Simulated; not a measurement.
# Cd: energies, forces and stress near the listed structure

How do energy, forces, pressure and gap of Cd change under random distortions, further strains and shifts, distortions that keep the symmetry, other functionals? Each case is one self-consistent run.

Computed with an electronic-structure code (DFT PBEsol, scalar-relativistic, plane waves, PAW, unless a step's input says otherwise).

## (1) The structure to begin with

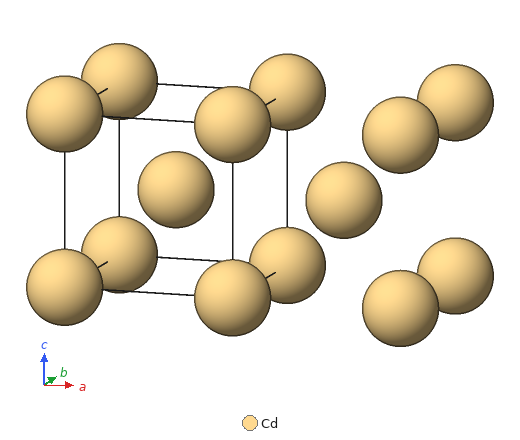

The starting structure, seen slightly off an axis (cadmium orange). 2×1×1 cells are drawn. Atoms on the faces are drawn again on the opposite ones. The cell drawn here is the conventional one.

As a file:

```
Cd
1.0
    -1.78432    1.78432    1.78432
     1.78432   -1.78432    1.78432
     1.78432    1.78432   -1.78432
Cd
1
Direct
  0.00000 0.00000 0.00000
```

The structure comes from the Materials Project (structure only).

## (2) A distortion of lower symmetry

What differs from the listed cell: strain xx, yy, zz, yz, xz, xy = +4.5, +4.5, +4.5, -2.0, -2.0, -2.0 %.

The input, input.yaml:

```yaml
crystal:
  lattice:
    - [-1.9357930946, 1.8644202146, 1.8644202146]
    - [1.8644202146, -1.9357930946, 1.8644202146]
    - [1.8644202146, 1.8644202146, -1.9357930946]
  atoms:
    - { symbol: Cd, position: [0.0, 0.0, 0.0] }
basis:
  ecutwfc: 420
kpoints:
  mp_grid: { grid: [15, 15, 15] }
hamiltonian:
  xc: pbesol
scf:
  occupations: { method: gaussian, width: 0.1 }
output:
  forces: true
  stress: true
  eigenvalues: true
```

On the command line:

```console
> dft run input.yaml --threads 1 --pin off --max-ram 1331MiB --backend cpu --events-out ev --progress --plain --runs-dir out
```

The program printed (excerpt; [...] marks lines left out):

```text
Warning: RAYON_NUM_THREADS=1 ignored (pool sized by the plan → 1); use --threads N
[...]
Pseudopotentials: kind: paw
Pseudopotential: Cd, paw, valence charge 20, recommended cutoff 420 eV (normal), Cd.paw
Functional definition: PBEsol
[...]
Crystal: 1 atoms, lattice volume = 25.895 Å³
Basis set: ecut = 420 eV, 513 PW (Γ), exchange–correlation on 48×48×48 points (8 copies of the dense FFT grid, shifted against one another)
Bands: 14, of which v1, the nominal top of the filled ones, is band 10 counted from 1 (9 counted from 0)
Symmetry: 12 space group operations
Space group: R-3m (ITA 166), of the structure as read, at distance tolerance 3.0e-5 Å
k-points: 344 of 3375
[...]
SCF iter   1: F=—  HF=-8183.889464 eV  |F-HF|=—  |Δ(HF+E_count)|=         —  Δρ=4.69e-3  dr2=4.45e-3  ethr=1.77e-3  ⟨swp⟩=5.3  Hψ=24337  notcnv=0
[...]
SCF iter   6: F=-8183.888106 eV  HF=-8183.888106 eV  |F-HF|=1.00e-9  |Δ(HF+E_count)|=   2.59e-9  Δρ=3.73e-6  dr2=2.63e-9  ethr=1.60e-10  ⟨swp⟩=2.3  Hψ=15177  notcnv=0
the search or the solves at the SCF's close seem to have found levels that the self-consistency loop had missed (the run counts 1). By its estimate they hold under 1e-12 electrons; where the run keeps them, the occupations were computed again with them
[...]
SCF converged after 6 iterations
Free energy (F): -8183.888106 eV
[...]
E sigma→0 (E₀):  -8183.887326 eV
Entropy (-TS):   -0.001560 eV (-1.560 meV/atom)
Fermi energy:    11.321857 eV
[...]
--- Forces (eV/Å), atoms counted from 1 ---
  atom   1  Cd    -0.00000000     0.00000000    -0.00000000
[...]
--- Stress (GPa, compression-positive) ---
       -5.578267      -0.114199      -0.114199
       -0.114199      -5.578267      -0.114199
       -0.114199      -0.114199      -5.578267
  P = ⅓ Tr σ = -5.5783 GPa (-55.783 kbar)
--- Band table (eV; the first three rows and the last of 344) ---
  k-point 0: bands = ["-91.2054", "-52.2815", "-52.2815", "-52.2737", "2.4535", "2.6376", "2.6376", "3.0600", "3.0600", "3.6886", "24.5148", "24.5148", "24.9894", "26.3482"]
[...]
```

Wall time 16 s (1 thread of an x86-64 CPU, shared host); peak memory 0.41 GiB.

## (3) A change within the space group

Against the listed cell: strain xx, yy, zz, yz, xz, xy = -2.8, -2.8, -2.8, +0.0, +0.0, +0.0 %.

The input, input.yaml:

```yaml
crystal:
  lattice:
    - [-1.7343966704, 1.7343966704, 1.7343966704]
    - [1.7343966704, -1.7343966704, 1.7343966704]
    - [1.7343966704, 1.7343966704, -1.7343966704]
  atoms:
    - { symbol: Cd, position: [0.0, 0.0, 0.0] }
basis:
  ecutwfc: 420
kpoints:
  mp_grid: { grid: [16, 16, 16] }
hamiltonian:
  xc: pbesol
scf:
  occupations: { method: gaussian, width: 0.1 }
output:
  forces: true
  stress: true
  eigenvalues: true
```

On the command line:

```console
> dft run input.yaml --threads 1 --pin off --max-ram 1331MiB --backend cpu --events-out ev --progress --plain --runs-dir out
```

The program printed (excerpt; [...] marks lines left out):

```text
Warning: RAYON_NUM_THREADS=1 ignored (pool sized by the plan → 1); use --threads N
[...]
[... 3 set-up lines as earlier in the session ...]
[...]
Crystal: 1 atoms, lattice volume = 20.869 Å³
Basis set: ecut = 420 eV, 381 PW (Γ), exchange–correlation on 48×48×48 points (8 copies of the dense FFT grid, shifted against one another)
Bands: 14, of which v1, the nominal top of the filled ones, is band 10 counted from 1 (9 counted from 0)
Symmetry: 48 space group operations
Space group: Im-3m (ITA 229), of the structure as read, at distance tolerance 2.8e-5 Å
k-points: 145 of 4096
[...]
SCF iter   1: F=—  HF=-8183.989978 eV  |F-HF|=—  |Δ(HF+E_count)|=         —  Δρ=5.57e-3  dr2=5.12e-3  ethr=1.77e-3  ⟨swp⟩=5.0  Hψ=10185  notcnv=0
[...]
SCF iter   6: F=-8183.988290 eV  HF=-8183.988290 eV  |F-HF|=0.00e0  |Δ(HF+E_count)|=  1.09e-11  Δρ=9.54e-8  dr2=4.12e-13  ethr=1.21e-12  ⟨swp⟩=1.2  Hψ=6036  notcnv=0
[...]
SCF converged after 6 iterations
Free energy (F): -8183.988290 eV
[...]
E sigma→0 (E₀):  -8183.987776 eV
Entropy (-TS):   -0.001029 eV (-1.029 meV/atom)
Fermi energy:    15.258825 eV
[...]
--- Forces (eV/Å), atoms counted from 1 ---
  atom   1  Cd    -0.00000000     0.00000000    -0.00000000
[...]
--- Stress (GPa, compression-positive) ---
        1.343093       0.000000       0.000000
       -0.000000       1.343093      -0.000000
        0.000000      -0.000000       1.343093
  P = ⅓ Tr σ = 1.3431 GPa (13.431 kbar)
--- Band table (eV; the first three rows and the last of 145) ---
  k-point 0: bands = ["-87.7897", "-48.8472", "-48.8472", "-48.8472", "5.8406", "5.8406", "5.8406", "5.9641", "6.5621", "6.5621", "30.0798", "30.0798", "30.0798", "32.1512"]
[...]
```

Run time: 4.4 s. Hardware: 1 thread of an x86-64 CPU, shared host; peak memory 0.33 GiB.

## (4) A random distortion, cell strained

The change: strain xx, yy, zz, yz, xz, xy = +1.3, +1.2, +1.2, -0.5, +0.1, +0.0 %.

The input, input.yaml:

```yaml
crystal:
  lattice:
    - [-1.8051450377, 1.7959914659, 1.7956702879]
    - [1.808570936, -1.8138346859, 1.8169394062]
    - [1.8065368089, 1.815226457, -1.8135135079]
  atoms:
    - { symbol: Cd, position: [0.0, 0.0, 0.0] }
basis:
  ecutwfc: 420
kpoints:
  mp_grid: { grid: [14, 14, 14] }
hamiltonian:
  xc: pbesol
scf:
  occupations: { method: gaussian, width: 0.1 }
output:
  forces: true
  stress: true
  eigenvalues: true
```

On the command line:

```console
> dft run input.yaml --threads 1 --pin off --max-ram 1331MiB --backend cpu --events-out ev --progress --plain --runs-dir out
```

The program printed (excerpt; [...] marks lines left out):

```text
Warning: RAYON_NUM_THREADS=1 ignored (pool sized by the plan → 1); use --threads N
[...]
[... 3 set-up lines as earlier in the session ...]
[...]
Crystal: 1 atoms, lattice volume = 23.581 Å³
Basis set: ecut = 420 eV, 459 PW (Γ), exchange–correlation on 48×48×48 points (8 copies of the dense FFT grid, shifted against one another)
Bands: 14, of which v1, the nominal top of the filled ones, is band 10 counted from 1 (9 counted from 0)
Symmetry: 2 space group operations
Space group: P-1 (ITA 2), of the structure as read, at distance tolerance 2.9e-5 Å
k-points: 1376 of 2744
[...]
SCF iter   1: F=—  HF=-8183.954060 eV  |F-HF|=—  |Δ(HF+E_count)|=         —  Δρ=5.18e-3  dr2=5.01e-3  ethr=1.77e-3  ⟨swp⟩=5.3  Hψ=97150  notcnv=0
[...]
SCF iter   6: F=-8183.952465 eV  HF=-8183.952465 eV  |F-HF|=1.91e-11  |Δ(HF+E_count)|=  3.34e-10  Δρ=2.72e-6  dr2=1.28e-9  ethr=1.39e-10  ⟨swp⟩=2.1  Hψ=57352  notcnv=0
[...]
SCF converged after 6 iterations
Free energy (F): -8183.952465 eV
[...]
E sigma→0 (E₀):  -8183.951162 eV
Entropy (-TS):   -0.002605 eV (-2.605 meV/atom)
Fermi energy:    12.851254 eV
[...]
--- Forces (eV/Å), atoms counted from 1 ---
  atom   1  Cd     0.00000000     0.00000000     0.00000000
[...]
--- Stress (GPa, compression-positive) ---
       -3.828830       0.009067       0.024354
        0.009067      -3.928798      -0.065871
        0.024354      -0.065871      -3.896151
  P = ⅓ Tr σ = -3.8846 GPa (-38.846 kbar)
--- Band table (eV; the first three rows and the last of 1376) ---
  k-point 0: bands = ["-89.8074", "-50.8761", "-50.8755", "-50.8750", "3.9029", "3.9235", "3.9403", "4.4848", "4.4869", "4.6055", "27.3326", "27.4147", "27.4813", "28.0735"]
[...]
```

It took 42 s on 1 thread of an x86-64 CPU, shared host; peak memory 0.67 GiB.

## (5) A random distortion, cell strained

What differs from the listed cell: strain xx, yy, zz, yz, xz, xy = -3.3, -1.7, -2.0, -0.1, +1.0, +0.5 %.

Changes to input.yaml since step 4:

```diff
@@ -2,5 +2,5 @@
   lattice:
-    - [-1.8051450377, 1.7959914659, 1.7956702879]
-    - [1.808570936, -1.8138346859, 1.8169394062]
-    - [1.8065368089, 1.815226457, -1.8135135079]
+    - [-1.6982106203, 1.7421763144, 1.7291507638]
+    - [1.7338970603, -1.7466728058, 1.7693336952]
+    - [1.7168746284, 1.7653368139, -1.7336472552]
   atoms:
```

On the command line:

```console
> dft run input.yaml --threads 1 --pin off --max-ram 1331MiB --backend cpu --events-out ev --progress --plain --runs-dir out
```

The program printed (excerpt; [...] marks lines left out):

```text
Warning: RAYON_NUM_THREADS=1 ignored (pool sized by the plan → 1); use --threads N
[...]
[... 3 set-up lines as earlier in the session ...]
[...]
Crystal: 1 atoms, lattice volume = 21.169 Å³
Basis set: ecut = 420 eV, 407 PW (Γ), exchange–correlation on 40×48×48 points (8 copies of the dense FFT grid, shifted against one another)
Bands: 14, of which v1, the nominal top of the filled ones, is band 10 counted from 1 (9 counted from 0)
[... 1 set-up line as earlier in the session ...]
Space group: P-1 (ITA 2), of the structure as read, at distance tolerance 2.8e-5 Å
k-points: 1376 of 2744
[...]
SCF iter   1: F=—  HF=-8183.986167 eV  |F-HF|=—  |Δ(HF+E_count)|=         —  Δρ=5.59e-3  dr2=5.39e-3  ethr=1.77e-3  ⟨swp⟩=5.1  Hψ=96995  notcnv=0
[...]
SCF iter   6: F=-8183.984387 eV  HF=-8183.984387 eV  |F-HF|=2.42e-10  |Δ(HF+E_count)|=   1.40e-9  Δρ=2.42e-6  dr2=7.32e-10  ethr=2.13e-10  ⟨swp⟩=2.1  Hψ=60068  notcnv=0
[...]
SCF converged after 6 iterations
Free energy (F): -8183.984387 eV
[...]
E sigma→0 (E₀):  -8183.983356 eV
Entropy (-TS):   -0.002062 eV (-2.062 meV/atom)
Fermi energy:    14.922291 eV
[...]
--- Forces (eV/Å), atoms counted from 1 ---
  atom   1  Cd     0.00000000     0.00000000     0.00000000
[...]
--- Stress (GPa, compression-positive) ---
       -0.339844       0.096089       0.111171
        0.096089       0.808087       0.052919
        0.111171       0.052919       0.676667
  P = ⅓ Tr σ = 0.3816 GPa (3.816 kbar)
--- Band table (eV; the first three rows and the last of 1376) ---
  k-point 0: bands = ["-88.0425", "-49.1025", "-49.1016", "-49.0999", "5.5357", "5.6169", "5.6458", "5.7983", "6.2854", "6.3220", "29.5631", "29.6599", "29.9362", "31.4111"]
[...]
```

It took 38 s on 1 thread of an x86-64 CPU, shared host; peak memory 0.64 GiB.

## (6) Functional and cell changed: r2SCAN

Against the listed cell: strain xx, yy, zz, yz, xz, xy = -1.0, -1.0, -1.0, +0.0, +0.0, +0.0 %.

The input, input.yaml:

```yaml
crystal:
  lattice:
    - [-1.7659970131, 1.7659970131, 1.7659970131]
    - [1.7659970131, -1.7659970131, 1.7659970131]
    - [1.7659970131, 1.7659970131, -1.7659970131]
  atoms:
    - { symbol: Cd, position: [0.0, 0.0, 0.0] }
basis:
  ecutwfc: 500
kpoints:
  mp_grid: { grid: [16, 16, 16] }
hamiltonian:
  xc: r2scan
scf:
  occupations: { method: gaussian, width: 0.1 }
output:
  forces: true
  stress: true
  eigenvalues: true
```

On the command line:

```console
> dft run input.yaml --threads 1 --pin off --max-ram 1331MiB --backend cpu --events-out ev --progress --plain --runs-dir out
```

The program printed (excerpt; [...] marks lines left out):

```text
Warning: RAYON_NUM_THREADS=1 ignored (pool sized by the plan → 1); use --threads N
[...]
[... 1 set-up line as earlier in the session ...]
Pseudopotential: Cd, paw, valence charge 20, recommended cutoff 500 eV (meta_gga), Cd.paw
Functional definition: r2SCAN
[...]
Crystal: 1 atoms, lattice volume = 22.031 Å³
Basis set: ecut = 500 eV, 555 PW (Γ), exchange–correlation on 96×96×96 points (64 copies of the dense FFT grid, shifted against one another)
Bands: 14, of which v1, the nominal top of the filled ones, is band 10 counted from 1 (9 counted from 0)
[... 2 set-up lines as earlier in the session ...]
k-points: 145 of 4096
[...]
SCF iter   1: F=—  HF=-8268.097848 eV  |F-HF|=—  |Δ(HF+E_count)|=         —  Δρ=6.30e-3  dr2=5.16e-3  dr2_τ=5.49e-3  ethr=1.77e-3  ⟨swp⟩=5.0  Hψ=10224  notcnv=0
[...]
SCF iter   6: F=-8268.098237 eV  HF=-8268.098237 eV  |F-HF|=1.56e-9  |Δ(HF+E_count)|=   2.11e-8  Δρ=2.70e-6  dr2=8.83e-10  dr2_τ=6.12e-11  ethr=5.00e-10  ⟨swp⟩=5.2  Hψ=8659  notcnv=0
[...]
SCF converged after 6 iterations
Free energy (F): -8268.098237 eV
[...]
E sigma→0 (E₀):  -8268.097735 eV
Entropy (-TS):   -0.001003 eV (-1.003 meV/atom)
Fermi energy:    14.383825 eV
[...]
--- Forces (eV/Å), atoms counted from 1 ---
  atom   1  Cd    -0.00000000     0.00000000     0.00000000
[...]
--- Stress (GPa, compression-positive) ---
        0.167624       0.000000       0.000000
        0.000000       0.167624      -0.000000
        0.000000       0.000000       0.167624
  P = ⅓ Tr σ = 0.1676 GPa (1.676 kbar)
--- Band table (eV; the first three rows and the last of 145) ---
  k-point 0: bands = ["-91.7440", "-51.8602", "-51.8602", "-51.8602", "4.5507", "4.5507", "4.5507", "5.1660", "5.2024", "5.2024", "29.6517", "29.6517", "29.6517", "31.3571"]
[...]
```

Run time: 8.7 s. Hardware: 1 thread of an x86-64 CPU, shared host; peak memory 0.4 GiB.

(Part 1 of 2 ends here.)
